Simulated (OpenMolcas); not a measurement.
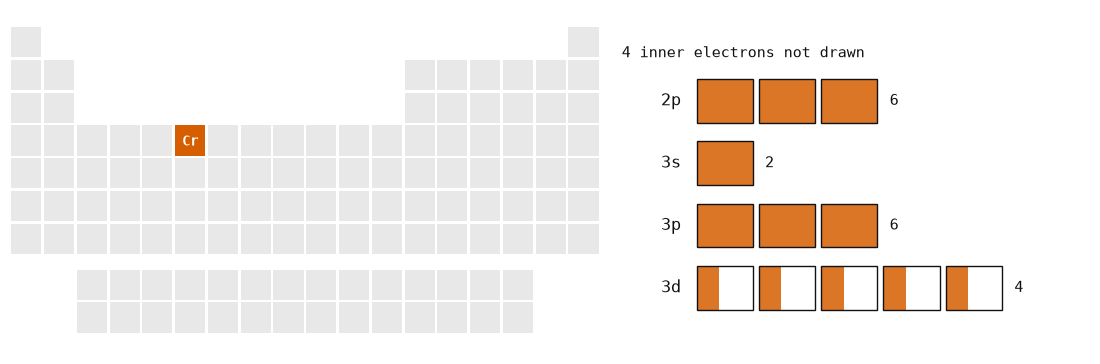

Fig. 1: Left, the place of chromium in the periodic table; right, the outer shells of the leading configuration of the lowest level: a box for each of the 2l + 1 orbitals, shaded by the share of the shell that is filled, with the electron count at the right.

# Cr²⁺: multiconfigurational calculation (part 1 of 2)

- system: Cr²⁺, among 6 point charges of −2.2 e at 1.78 Å, octahedron (Oh), whose field is part of the energies.
- method: state-averaged CASSCF, active space 4 electrons in the shell 3d, basis ANO-RCC-VTZP, DKH2 scalar Hamiltonian, spin-orbit coupling by RASSI with atomic mean-field integrals (OpenMolcas)

**Input file**
```
&GATEWAY
Coord
1

Cr 0.0 0.0 0.0
Basis=ANO-RCC-VTZP
Group=XYZ
NoMove
AngMom=0.0 0.0 0.0
AMFI
XField
3 Angstrom 0
1.780000 0.000000 0.000000 -2.200000
0.000000 1.780000 0.000000 -2.200000
0.000000 0.000000 1.780000 -2.200000
&SEWARD
&RASSCF
FileOrb=start.orb
Symmetry=1
Spin=5
nActEl=4 0 0
Inactive=3 6
Ras2=5 0
CIRoot=5 5 1
SDav=5
CIMx=300
Iter=120 100
PrWF=0.3
OrbListing=Nothing
MaxOrb=0
SupSym
1
15 4 5 6 7 8 12 13 14 15 16 17 18 19 20 21
0
>>> COPY $Project.JobIph JOB001
&RASSCF
FileOrb=start.orb
Symmetry=1
Spin=3
nActEl=4 0 0
Inactive=3 6
Ras2=5 0
CIRoot=45 45 1
SDav=45
CIMx=300
Iter=120 100
PrWF=0.3
OrbListing=Nothing
MaxOrb=0
SupSym
1
15 4 5 6 7 8 12 13 14 15 16 17 18 19 20 21
0
>>> COPY $Project.JobIph JOB002
&RASSCF
FileOrb=start.orb
Symmetry=1
Spin=1
nActEl=4 0 0
Inactive=3 6
Ras2=5 0
CIRoot=50 50 1
SDav=50
CIMx=300
Iter=120 100
PrWF=0.3
OrbListing=Nothing
MaxOrb=0
SupSym
1
15 4 5 6 7 8 12 13 14 15 16 17 18 19 20 21
0
LevShft=1.5
>>> COPY $Project.JobIph JOB003
&RASSI
NrOfJobIphs=3 5 45 50
1 2 3 4 5
1 2 3 4 5 6 7 8 9 10 11 12 13 14 15 16 17 18 19 20 21 22 23 24 25 26 27
28 29 30 31 32 33 34 35 36 37 38 39 40 41 42 43 44 45
1 2 3 4 5 6 7 8 9 10 11 12 13 14 15 16 17 18 19 20 21 22 23 24 25 26 27
28 29 30 31 32 33 34 35 36 37 38 39 40 41 42 43 44 45 46 47 48 49 50
IphNames
JOB001
JOB002
JOB003
EJob
SpinOrbit
DIPRint=1.0
SOCoupling=1000.0
Subsets=2
Property=9
'ANGMOM' 1 'ANGMOM' 2 'ANGMOM' 3 'MLTPL  1' 1 'MLTPL  1' 2 'MLTPL  1' 3
'AMFI' 1 'AMFI' 2 'AMFI' 3
SOProperty=3
'ANGMOM' 1 'ANGMOM' 2 'ANGMOM' 3
```

The file start.orb holds starting orbitals from an earlier step. A driver script formed the levels outside the program, from RASSI's spin-orbit matrix and the active-space energies, averaged over the components of each term or state.

Run as:
```bash
OMP_NUM_THREADS=1 MOLCAS_MEM=1689 MOLCAS_PROJECT=a pymolcas a.inp > a.log  # once for each step of the input, in one work folder
```

**The program's output (extracts)**
```
--- SEWARD ---
Basis set label: CR.ANO-RCC...6S5P3D2F1G.

      Electronic valence basis set:
      ------------------
      Associated Effective Charge  24.000000 au
      Associated Actual Charge     24.000000 au
      Nuclear Model: Point charge

      Shell  nPrim  nBasis  Cartesian Spherical Contaminant
         s      21       6        X
         p      15       5        X
         d      10       3                 X
         f       6       2                 X
         g       4       1                 X
                  Relativistic Douglas-Kroll-Hess integrals:
                    - DKH order of Hamiltonian: 2
                    - DKH order of Properties : 0
                  Atomic mean-field integrals
--- RASSCF ---
Wave function specifications:
      -----------------------------

      Number of closed shell electrons          18
      Number of electrons in active shells       4
      Max number of holes in RAS1 space          0
      Max nr of electrons in RAS3 space          0
      Number of inactive orbitals                9
      Number of active orbitals                  5
      Number of secondary orbitals              45
      Spin quantum number                      2.0
      State symmetry                             1
Orbital specifications:
      -----------------------

      Symmetry species                           1   2
                                                ag  au
      Frozen orbitals                            0   0
      Inactive orbitals                          3   6
      Active orbitals                            5   0
      RAS1 orbitals                              0   0
      RAS2 orbitals                              5   0
      RAS3 orbitals                              0   0
      Secondary orbitals                        22  23
      Deleted orbitals                           0   0
      Number of basis functions                 30  29
      Number of CSFs                             5
      Number of root(s) required                 5
      Iter CI   SX   CI       RASSCF       Energy    max ROT     max BLB   max BLB  Level Ln srch  Step   QN
          iter iter root      energy       change     param      element    value   shift minimum  type update
 Nr of preliminary CI iterations:   1
      Total energies have been shifted. Add                -1000.00 au
        1   1   14    0   -56.69259812    0.00E+00   2.15E-01*   4  10 2 -1.71E-01*  0.00   0.00    SX    NO
        2   1   15    0   -56.75093904   -5.83E-02*  3.07E-01*   5  11 2  1.40E-01*  0.00   0.00    SX    NO
        3   1   12    0   -56.65648221    9.45E-02*  2.61E-01*   6  12 2 -2.44E-01*  0.00   0.00    SX    NO
        4   1   15    0   -56.73034730   -7.39E-02*  2.28E-01*   6  12 2  2.44E-01*  0.00   0.00    SX    NO
        5   1   12    0   -56.68500678    4.53E-02*  6.80E-02    6  12 2 -2.31E-01*  0.00   0.41    LS   YES
        6   1   13    0   -56.74956998   -6.46E-02*  1.05E-01*   6  12 2 -8.71E-02*  0.00   1.96    QN   YES
        7   1   14    0   -56.77504675   -2.55E-02* -7.22E-03    3  10 1  8.30E-03*  0.00   1.00    QN   YES
        8   1   13    0   -56.77527169   -2.25E-04* -1.30E-03    6  12 2  4.85E-03*  0.00   1.20    QN   YES
        9   1   11    0   -56.77529408   -2.24E-05* -1.20E-03    3  12 2 -6.86E-04*  0.00   0.83    QN   YES
       10   1    9    0   -56.77529598   -1.90E-06*  3.92E-04    4  12 1 -1.73E-04*  0.00   0.79    QN   YES
       11   1    9    0   -56.77529624   -2.55E-07*  5.45E-05    3  12 2  5.01E-05   0.00   0.87    QN   YES
       12   1    7    0   -56.77529625   -9.93E-09  -4.50E-06    1  10 2 -6.50E-06   0.00   0.94    QN   YES
      Convergence after 12 iterations
       13   1    7    0   -56.77529625   -9.25E-11  -4.50E-06    3  12 2  3.19E-07   0.00   0.94    QN   YES
      Natural orbitals and occupation numbers for root  1
      sym 1:   1.000000   1.000000  -0.000000   1.000000   1.000000
      Natural orbitals and occupation numbers for root  2
      sym 1:   1.000000  -0.000000   1.000000   1.000000   1.000000
      Natural orbitals and occupation numbers for root  3
      sym 1:   1.000000   0.000000   1.000000   1.000000   1.000000
::    RASSCF root number  1 Total energy:  -1056.80652780
::    RASSCF root number  2 Total energy:  -1056.80652780
::    RASSCF root number  3 Total energy:  -1056.75447521
::    RASSCF root number  4 Total energy:  -1056.75447521
::    RASSCF root number  5 Total energy:  -1056.75447521
--- RASSCF ---
Wave function specifications:
      -----------------------------

      Number of closed shell electrons          18
      Number of electrons in active shells       4
      Max number of holes in RAS1 space          0
      Max nr of electrons in RAS3 space          0
      Number of inactive orbitals                9
      Number of active orbitals                  5
      Number of secondary orbitals              45
      Spin quantum number                      1.0
      State symmetry                             1
Orbital specifications:
      -----------------------

      Symmetry species                           1   2
                                                ag  au
      Frozen orbitals                            0   0
      Inactive orbitals                          3   6
      Active orbitals                            5   0
      RAS1 orbitals                              0   0
      RAS2 orbitals                              5   0
      RAS3 orbitals                              0   0
      Secondary orbitals                        22  23
      Deleted orbitals                           0   0
      Number of basis functions                 30  29
      Number of CSFs                            45
      Number of root(s) required                45
      Iter CI   SX   CI       RASSCF       Energy    max ROT     max BLB   max BLB  Level Ln srch  Step   QN
          iter iter root      energy       change     param      element    value   shift minimum  type update
 Nr of preliminary CI iterations:   1
      Total energies have been shifted. Add                -1000.00 au
        1   1   14    0   -56.64739527    0.00E+00  -6.90E-02    6  14 1 -1.67E-02*  0.00   0.00    SX    NO
        2   1   16    0   -56.64455457    2.84E-03* -9.53E-02    6  12 2 -5.11E-02*  0.00   0.00    SX    NO
        3   1   20    0   -56.64088969    3.66E-03*  1.72E-01*   6  12 2  7.46E-02*  0.00   0.00    SX    NO
        4   1   14    0   -56.61158031    2.93E-02*  2.00E-01*   6  12 2 -1.37E-01*  0.00   0.00    SX    NO
        5   1   20    0   -56.61848374   -6.90E-03*  1.33E-01*   6  12 2  1.71E-01*  0.00   0.51    SX   YES
        6   1   16    0   -56.64471826   -2.62E-02*  2.17E-02    4  12 1  2.26E-02*  0.00   0.76    QN   YES
        7   1   16    0   -56.64771923   -3.00E-03* -3.25E-02    6  12 2 -2.04E-02*  0.00   1.95    QN   YES
        8   1   13    0   -56.64929987   -1.58E-03* -4.45E-03    4  17 1 -2.23E-03*  0.00   0.90    QN   YES
        9   1   13    0   -56.64933172   -3.18E-05*  6.05E-04    6  12 2 -1.01E-03*  0.00   0.90    QN   YES
       10   1    9    0   -56.64933298   -1.27E-06*  2.34E-05    6  12 2 -8.73E-05   0.00   1.05    QN   YES
       11   1    7    0   -56.64933299   -7.93E-09  -4.76E-06    3  10 1 -9.46E-06   0.00   1.11    QN   YES
      Convergence after 11 iterations
       12   1    7    0   -56.64933299   -1.69E-10  -4.76E-06    3  10 1 -5.03E-07   0.00   1.11    QN   YES
      Natural orbitals and occupation numbers for root  1
      sym 1:   1.930982   0.052988   0.017641   0.987451   1.010938
      Natural orbitals and occupation numbers for root  2
      sym 1:   1.007406   0.020689   0.043737   1.937721   0.990447
      Natural orbitals and occupation numbers for root  3
      sym 1:   1.939077   0.021416   0.041769   0.990161   1.007577
::    RASSCF root number  1 Total energy:  -1056.75980986
::    RASSCF root number  2 Total energy:  -1056.75980985
::    RASSCF root number  3 Total energy:  -1056.75980985
::    RASSCF root number  4 Total energy:  -1056.72868288
::    RASSCF root number  5 Total energy:  -1056.72868288
::    RASSCF root number  6 Total energy:  -1056.72868288
::    RASSCF root number  7 Total energy:  -1056.72512801
::    RASSCF root number  8 Total energy:  -1056.72512801
::    RASSCF root number  9 Total energy:  -1056.72512801
::    RASSCF root number 10 Total energy:  -1056.72447480
::    RASSCF root number 11 Total energy:  -1056.72447480
::    RASSCF root number 12 Total energy:  -1056.71401542
::    RASSCF root number 13 Total energy:  -1056.71362499
::    RASSCF root number 14 Total energy:  -1056.69232027
::    RASSCF root number 15 Total energy:  -1056.69232027
::    RASSCF root number 16 Total energy:  -1056.68403990
::    RASSCF root number 17 Total energy:  -1056.68403990
::    RASSCF root number 18 Total energy:  -1056.68403989
::    RASSCF root number 19 Total energy:  -1056.67207886
::    RASSCF root number 20 Total energy:  -1056.67207886
::    RASSCF root number 21 Total energy:  -1056.67207886
::    RASSCF root number 22 Total energy:  -1056.65466652
::    RASSCF root number 23 Total energy:  -1056.65466652
::    RASSCF root number 24 Total energy:  -1056.65466652
::    RASSCF root number 25 Total energy:  -1056.65331814
::    RASSCF root number 26 Total energy:  -1056.65331814
::    RASSCF root number 27 Total energy:  -1056.64681082
::    RASSCF root number 28 Total energy:  -1056.64681082
::    RASSCF root number 29 Total energy:  -1056.64681082
::    RASSCF root number 30 Total energy:  -1056.62754403
--- RASSCF ---
Wave function specifications:
      -----------------------------

      Number of closed shell electrons          18
      Number of electrons in active shells       4
      Max number of holes in RAS1 space          0
      Max nr of electrons in RAS3 space          0
      Number of inactive orbitals                9
      Number of active orbitals                  5
      Number of secondary orbitals              45
      Spin quantum number                      0.0
      State symmetry                             1
Orbital specifications:
      -----------------------

      Symmetry species                           1   2
                                                ag  au
      Frozen orbitals                            0   0
      Inactive orbitals                          3   6
      Active orbitals                            5   0
      RAS1 orbitals                              0   0
      RAS2 orbitals                              5   0
      RAS3 orbitals                              0   0
      Secondary orbitals                        22  23
      Deleted orbitals                           0   0
      Number of basis functions                 30  29
      Number of CSFs                            50
      Number of root(s) required                50
      Iter CI   SX   CI       RASSCF       Energy    max ROT     max BLB   max BLB  Level Ln srch  Step   QN
          iter iter root      energy       change     param      element    value   shift minimum  type update
 Nr of preliminary CI iterations:   1
      Total energies have been shifted. Add                -1000.00 au
        1   1    8    0   -56.58729476    0.00E+00   7.37E-03    6  14 1 -9.17E-03*  0.55   0.00    SX    NO
        2   1   10    0   -56.58768173   -3.87E-04*  1.12E-03    6  12 2 -8.68E-03*  0.54   0.00    SX    NO
        3   1    9    0   -56.58773808   -5.63E-05* -1.28E-03    6  14 1 -1.17E-03*  0.54   0.00    SX    NO
        4   1    9    0   -56.58774742   -9.35E-06*  1.59E-04    6  12 2 -1.52E-03*  0.54   0.00    SX    NO
        5   1    7    0   -56.58774907   -1.65E-06*  2.60E-04    7  15 1 -2.10E-04*  0.54   1.01    QN   YES
        6   1    7    0   -56.58774943   -3.61E-07*  6.52E-05    6  15 2 -5.03E-05   0.54   1.22    QN   YES
        7   1    6    0   -56.58774945   -1.55E-08* -1.36E-05    6  14 1  1.37E-05   0.54   1.08    QN   YES
        8   1    4    0   -56.58774945   -7.88E-10  -9.52E-06    6  14 1  6.24E-06   0.54   1.56    QN   YES
      Convergence after  8 iterations
        9   1    4    0   -56.58774945   -1.54E-10  -9.52E-06    6  15 2  7.21E-07   0.54   1.56    QN   YES
      Natural orbitals and occupation numbers for root  1
      sym 1:   1.876084   0.093513   0.020136   1.124791   0.885476
      Natural orbitals and occupation numbers for root  2
      sym 1:   1.861056   0.032106   0.939181   0.106650   1.061007
      Natural orbitals and occupation numbers for root  3
      sym 1:   1.825454   0.086362   1.286285   0.029471   0.772428
::    RASSCF root number  1 Total energy:  -1056.71991097
::    RASSCF root number  2 Total energy:  -1056.71991097
::    RASSCF root number  3 Total energy:  -1056.71991097
::    RASSCF root number  4 Total energy:  -1056.71505436
::    RASSCF root number  5 Total energy:  -1056.71505436
::    RASSCF root number  6 Total energy:  -1056.69718204
::    RASSCF root number  7 Total energy:  -1056.68745829
::    RASSCF root number  8 Total energy:  -1056.68745829
::    RASSCF root number  9 Total energy:  -1056.68745829
::    RASSCF root number 10 Total energy:  -1056.68616954
::    RASSCF root number 11 Total energy:  -1056.68005924
::    RASSCF root number 12 Total energy:  -1056.68005924
::    RASSCF root number 13 Total energy:  -1056.68005924
::    RASSCF root number 14 Total energy:  -1056.66174617
::    RASSCF root number 15 Total energy:  -1056.66174617
::    RASSCF root number 16 Total energy:  -1056.63201926
::    RASSCF root number 17 Total energy:  -1056.63201926
::    RASSCF root number 18 Total energy:  -1056.63201926
::    RASSCF root number 19 Total energy:  -1056.62063155
::    RASSCF root number 20 Total energy:  -1056.61969227
::    RASSCF root number 21 Total energy:  -1056.61969227
::    RASSCF root number 22 Total energy:  -1056.61068108
::    RASSCF root number 23 Total energy:  -1056.61068108
::    RASSCF root number 24 Total energy:  -1056.61068108
::    RASSCF root number 25 Total energy:  -1056.60884627
::    RASSCF root number 26 Total energy:  -1056.60884627
::    RASSCF root number 27 Total energy:  -1056.60884627
::    RASSCF root number 28 Total energy:  -1056.59653395
::    RASSCF root number 29 Total energy:  -1056.57577741
::    RASSCF root number 30 Total energy:  -1056.57577741
```

(Continued in part 2.) Outcome of the run: converged.

Time and hardware: the OpenMolcas run behind this took 61 s on one thread of Arm Neoverse V1. The host was shared with other jobs.
